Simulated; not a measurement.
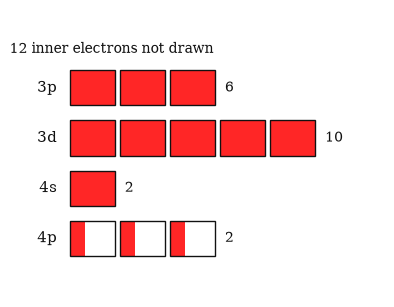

The outer shells as the input fills them: a box for each of the 2l + 1 orbitals, shaded by the share of the shell that is filled, with the electron count at the right.

**Atomic calculation, with input and output: As⁺**

System: the arsenic ion As⁺ in the configuration [Ar] 3d10 4s2 4p2.
Method: non-relativistic Kohn-Sham, PBE, spin-unpolarised, spherical densities, point nucleus (the in-house radial solver).

### Input
```
Z 33
configuration [Ar] 3d10 4s2 4p2
relativity non-relativistic
functional pbe,pbe
spin unpolarised
nucleus point
```

Energies in input and log are in hartree, lengths in bohr.

### Output
```
1s      1   2.0000        -424.43698550
2s      1   2.0000         -53.53588188
2p      1   6.0000         -47.91239485
3s      1   2.0000          -7.11766906
3p      1   6.0000          -5.21920803
3d      1  10.0000          -1.89109433
4s      1   2.0000          -0.84007220
4p      1   2.0000          -0.49097293
Etot -2235.1321781132397
Ekin 2233.7522123333392
Encl -5335.917673109446
Eh 949.4026515931948
Exc -82.36936893032757
err 2.8553846046208207e-09
it 14
```

### Orbitals

```tsv
orbital	occupation	energy (eV)	⟨r⟩ (bohr)	outer maximum (bohr)
1s	2	−11549.5	0.04638	0.0306
2s	2	−1456.8	0.2067	0.174
2p	6	−1303.8	0.1788	0.138
3s	2	−193.682	0.6091	0.531
3p	6	−142.022	0.6218	0.525
3d	10	−51.459	0.6741	0.476
4s	2	−22.860	1.905	1.62
4p	2	−13.360	2.320	1.91
```

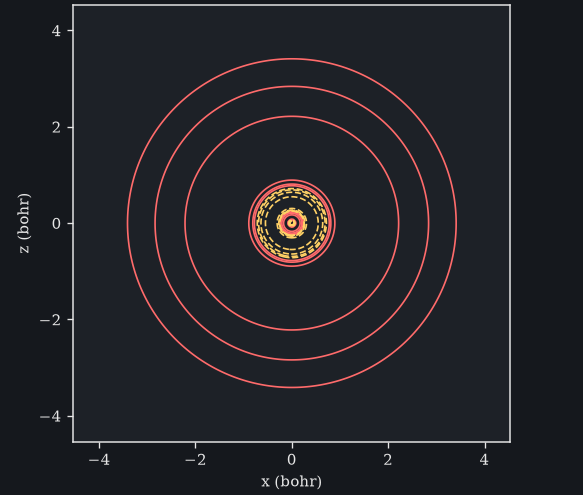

The 4s orbital. In the xz plane through the nucleus, contours of ψ are drawn, solid for positive and dashed for negative values, each about twice the one before. The radial function comes from the spherical calculation and is multiplied by a real spherical harmonic; the overall sign is chosen so that the largest lobe of P(r) is positive. It has no angular node and 3 radial nodes, at r = 0.0603, 0.245 and 0.746 bohr; only the outer 2 can be made out at this scale. The outermost maximum of P² lies at 1.62 bohr, ⟨r⟩ = 1.91 bohr, 90 % of the charge lies within 2.83 bohr, and the eigenvalue is −22.9 eV, with 2 electrons in the shell.

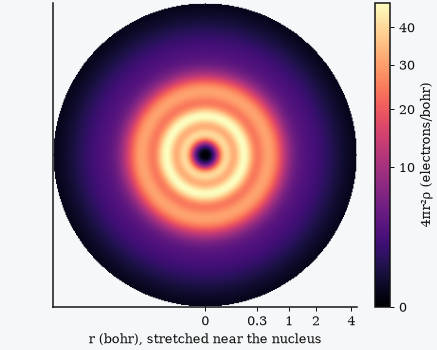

The radial density 4πr²ρ as a disc about the nucleus, with the radius drawn as r to the power 0.4. There are 3 maxima, at r = 0.0329, 0.146 and 0.495 bohr, parted by minima at 0.0681 and 0.314 bohr, inside which lie 2.1 and 11.0 electrons. The configuration has 4 principal shells, so not every shell has a maximum of its own.

### Results in brief

- outcome: converged
- total energy: −2235.1322 hartree
- kinetic energy: 2233.7522 hartree
- electron–nucleus energy: −5335.9177 hartree
- Hartree energy: 949.402652 hartree
- exchange–correlation energy: −82.369369 hartree
- radius at density 0.001 e/bohr³: 3.97 bohr
- SCF iterations: 14
- hardware: 1 CPU thread, shared host

Timing: the run behind this needed 0.08 s on one thread (processor not recorded).
